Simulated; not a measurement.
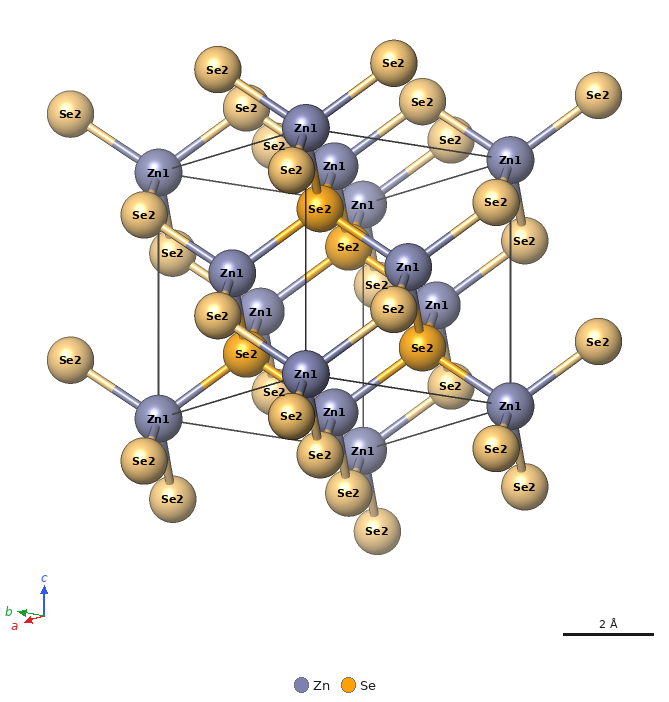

Figure 1. The structure as given in the input (ball-and-stick view of the cell 4 times as large as that of the calculation, set on its symmetry axes, seen at an oblique angle; neighbours outside the cell are drawn fainter; atoms are numbered from 1 in the order of the input). An atom can appear more than once, as a periodic image.

# Single-point calculation, with input and output: ZnSe

- system: ZnSe (F-43m, 2 atoms in the cell)
- method: DFT PBE, scalar-relativistic, plane waves, PAW, no spin polarisation

The structure derives from a Materials Project entry. Figures and captions count atoms from 1; the log counts them from 0 in places.

## The input
```yaml
crystal:
  lattice:
    - [0.0, 2.8324425407, 2.8324425407]
    - [2.8324425407, 0.0, 2.8324425407]
    - [2.8324425407, 2.8324425407, 0.0]
  atoms:
    - { symbol: Zn, position: [0.0, 0.0, 0.0] }
    - { symbol: Se, position: [0.75, 0.75, 0.75] }
basis:
  ecutwfc: 420
kpoints:
  mp_grid: { grid: [6, 6, 6] }
hamiltonian:
  xc: pbe
scf:
  occupations: { method: gaussian, width: 0.1 }
output:
  forces: true
  stress: true
  eigenvalues: true
```

Machine: 8 threads of Arm Neoverse V2, 24 GiB of memory available, shared host.

Command:
```bash
dft run input.yaml --threads 8 --pin off --max-ram 16384MiB --backend cpu --events-out ev --progress --plain --runs-dir out
```

## What the program printed
```
Engine: dft, aarch64-unknown-linux-gnu
Pseudopotentials: kind: paw
Pseudopotential: Zn, paw, valence charge 12, recommended cutoff 420 eV (normal), Zn.paw
Pseudopotential: Se, paw, valence charge 16, recommended cutoff 420 eV (normal), Se.paw
Functional definition: PBE
  parameter kappa = 0.804
  parameter beta = 0.06672455060314922
  exchange = pbe_x(kappa = kappa, mu = beta*pi^2/3)
  correlation = pbe_c(beta = beta)
Crystal: 2 atoms, lattice volume = 45.448 Å³
Basis set: ecut = 420 eV, 893 PW (Γ), exchange–correlation on 54×54×54 points (8 copies of the dense FFT grid, shifted against one another)
Bands: 18, of which v1, the nominal top of the filled ones, is band 14 counted from 1 (13 counted from 0)
Symmetry: 24 space group operations
Space group: F-43m (ITA 216), of the structure as read, at distance tolerance 3.6e-5 Å
k-points: 16 of 216 (time reversal used)
Non-local potential: Zn, projectors of the file, l = 0: 2, l = 1: 2, l = 2: 3, l = 3: 1
Non-local potential: Se, projectors of the file, l = 0: 2, l = 1: 2, l = 2: 3, l = 3: 1
PAW form: soft (Blöchl's): semilocal exchange-correlation on the pseudo side does not see the compensation charge
PAW one-centre angular grid: Zn, 590 points (default); XC on 64 Gauss nodes
PAW one-centre angular grid: Se, 590 points (default); XC on 64 Gauss nodes
Initial density: superposition of atomic densities (neutral atoms: chi_scale 0, normalization atom), corrected by the library's trained network
Initial wavefunctions: pseudopotential atomic-orbital guess
Functional: x = pbe(κ = 0.804, μ = 0.2195149727645171), c = pbe(β = 0.06672455060314922)
SCF iter   1: F=—  HF=-8789.520254 eV  |F-HF|=—  |Δ(HF+E_count)|=         —  Δρ=6.52e-4  dr2=2.63e-4  ethr=1.77e-3  ⟨swp⟩=5.2  Hψ=1439  notcnv=0
preconditioner: auto → none  [insulator: Δε(μ)=1.287 eV  Ē_g=11.925 eV  σ=0.100 eV  W_gap=1.00  n_scr=14 (ndim 8)  ℏωp=23.4 eV  f_vac=0.121  D(μ)=0.00/eV (n_scr^D=0)  ε∞_Penn≈4.8]
SCF iter   2: F=—  HF=-8789.520167 eV  |F-HF|=—  |Δ(HF+E_count)|=   8.67e-5  Δρ=3.20e-4  dr2=2.53e-5  ethr=9.40e-7  ⟨swp⟩=2.0  Hψ=640  notcnv=0
SCF iter   3: F=—  HF=-8789.520182 eV  |F-HF|=—  |Δ(HF+E_count)|=   1.53e-5  Δρ=1.44e-4  dr2=4.42e-6  ethr=9.04e-8  ⟨swp⟩=2.2  Hψ=481  notcnv=0
SCF iter   4: F=—  HF=-8789.520185 eV  |F-HF|=—  |Δ(HF+E_count)|=   2.24e-6  Δρ=6.66e-5  dr2=7.14e-7  ethr=1.58e-8  ⟨swp⟩=2.0  Hψ=416  notcnv=0
SCF iter   5: F=—  HF=-8789.520187 eV  |F-HF|=—  |Δ(HF+E_count)|=   2.78e-6  Δρ=1.97e-5  dr2=1.86e-7  ethr=2.55e-9  ⟨swp⟩=2.0  Hψ=512  notcnv=0
SCF iter   6: F=-8789.520188 eV  HF=-8789.520188 eV  |F-HF|=9.33e-9  |Δ(HF+E_count)|=   1.83e-7  Δρ=3.78e-6  dr2=4.49e-9  ethr=3.57e-10  ⟨swp⟩=5.7  Hψ=1345  notcnv=0
SCF 1 converged in 6 iterations: F = -8789.520188 eV  dr2 = 4.49e-9
  greatest PAW one-centre occupation: 1.000 electrons in one spin orbital (limit 2), on the Se atom at site 1 (counted from 0), in its partial waves of l = 2
SCF converged after 6 iterations
Free energy (F): -8789.520188 eV
Harris-Foulkes:  -8789.520188 eV  (|F-HF|=9.33e-9)
Internal energy: -8789.520188 eV  (E = F + TS)
E sigma→0 (E₀):  -8789.520188 eV
Fermi energy:    7.452004 eV
--- Per-component energies (eV) ---
  E_band       = -380.897535
  E_kinetic    = 250.209467
  E_local      = -4388.882431  (includes V_loc(G=0)·N_el)
  E_nonlocal   = 18.349250
  E_hartree    = 2033.920580
  E_xc         = -241.540262
  E_vxc        = -150.342045  (∫ρ·V_xc dr)
  E_paw        = -3739.329030  (= ΣΔE_a)
  E_vpaw       = -178.071314  (= ΣTr[D̂ρ^β])
  E_aug_tail   = -0.000894  (compensation charges beyond the density's cutoff)
  E_ewald      = -2722.246868
  E_smearing   = -0.000000  (= −TS)
  E_closure    = 0.000000  (closes the sum)
  Σ components = -8789.520188   (vs F -8789.520188, Δ=0.00e0)
--- Forces (eV/Å), atoms counted from 1 ---
  atom   1  Zn    -0.00000000     0.00000000     0.00000000
  atom   2  Se     0.00000000    -0.00000000     0.00000000
  max |Σ_I F_I| component: 1.85e-16 eV/Å
--- Stress (GPa, compression-positive) ---
        2.221881      -0.000000      -0.000000
       -0.000000       2.221881       0.000000
       -0.000000       0.000000       2.221881
  P = ⅓ Tr σ = 2.2219 GPa (22.219 kbar)
--- Band table (eV; the first three rows and the last of 16) ---
  k-point 0: bands = ["-40.0477", "-40.0477", "-40.0477", "-40.0432", "-40.0432", "-6.4695", "0.2545", "0.2545", "0.2545", "0.6268", "0.6268", "6.8016", "6.8016", "6.8016", "8.0940", "12.6094", "12.6094", "12.6094"]
  k-point 1: bands = ["-40.0477", "-40.0476", "-40.0476", "-40.0432", "-40.0432", "-6.2946", "0.2707", "0.2812", "0.2812", "0.6250", "0.6250", "4.8952", "6.5484", "6.5484", "9.3557", "12.6776", "13.0123", "13.0123"]
  k-point 2: bands = ["-40.0476", "-40.0475", "-40.0475", "-40.0432", "-40.0432", "-5.9019", "0.3261", "0.3261", "0.4249", "0.6333", "0.6333", "2.7403", "6.1197", "6.1197", "9.4847", "13.2844", "13.2844", "14.3743"]
  k-point 15: bands = ["-40.0477", "-40.0474", "-40.0473", "-40.0433", "-40.0431", "-5.4049", "0.3523", "0.4723", "0.5452", "0.6410", "0.8982", "2.0909", "4.1719", "4.2427", "11.2702", "11.6130", "15.0740", "15.4107"]
```

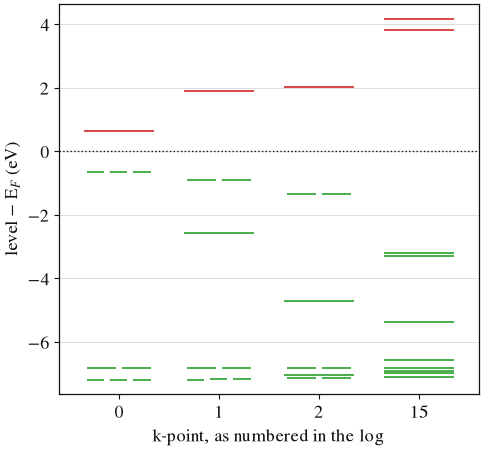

Figure 2. Kohn–Sham levels near the Fermi level (dotted) at the few k-points that the log prints; levels within 0.02 eV of each other stand side by side. Among these points the highest filled and lowest empty levels are 1.29 eV apart, which is the gap on the mesh.

## Results in brief

| quantity | value |
| --- | --- |
| outcome | converged |
| space group (tolerance 0.01 Å) | F-43m (216) |
| electrons treated | 28 |
| free energy | −8789.5202 eV |
| Fermi energy | 7.452 eV |
| gap on the k-point mesh | 1.29 eV |
| pressure | 2.22 GPa |
| largest force (length of the vector) | under 0.001 eV/Å |
| peak memory | 0.35 GiB |

Time and hardware: the PBE single point behind this (2 atoms in its input) took 0.37 s of wall time on 8 threads of Arm Neoverse V2. The machine was shared, so the time is rough. The program was a development build.
